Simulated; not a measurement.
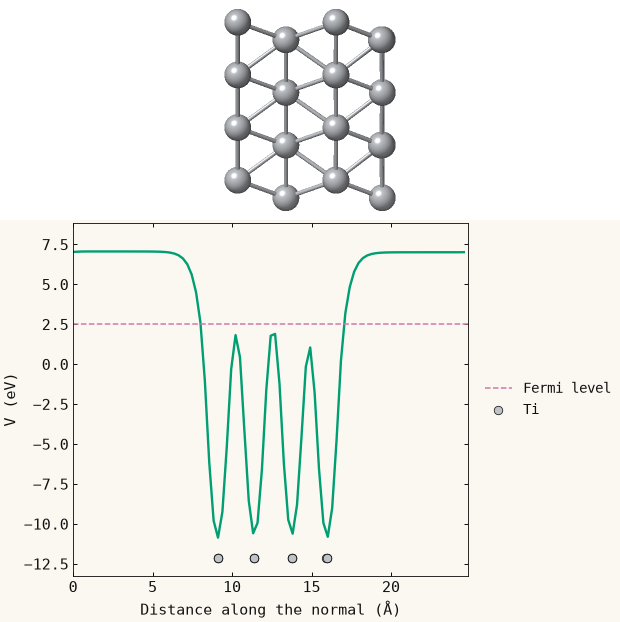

Plane-averaged electrostatic potential energy of an electron across the slab; circles at the bottom mark the heights of the atoms. The structure is drawn too.

System: a (001) slab cut from Ti (P6_3/mmc), 16 atoms in the cell, the slab at its places in the relaxed adsorbed structure.

DFT PBE+D3(BJ), scalar-relativistic, plane waves, PAW, no spin polarisation, 4×4×1 k mesh, Gaussian smearing of 0.1 eV.

Q: What is the work function?

A: The work function is 4.49 eV on the top face and 4.54 eV on the bottom face. The two vacuum levels nearly agree, so the slab has next to no dipole along its normal.

Q: How thick are slab and vacuum?

A: The outermost atoms are 6.9 Å apart, which leaves 18.0 Å of vacuum in a cell 24.9 Å high.

The atoms aren't at rest in this cell (largest force 0.5 eV/Å), so the relaxed material can differ.

Cost: the PBE+D3(BJ) single point behind this (16 atoms in its input) needed 6.1 s of wall time on 8 threads of Arm Neoverse V2, with a peak memory of 1.6 GiB. The host was shared, so the time is rough. The program was a development build.
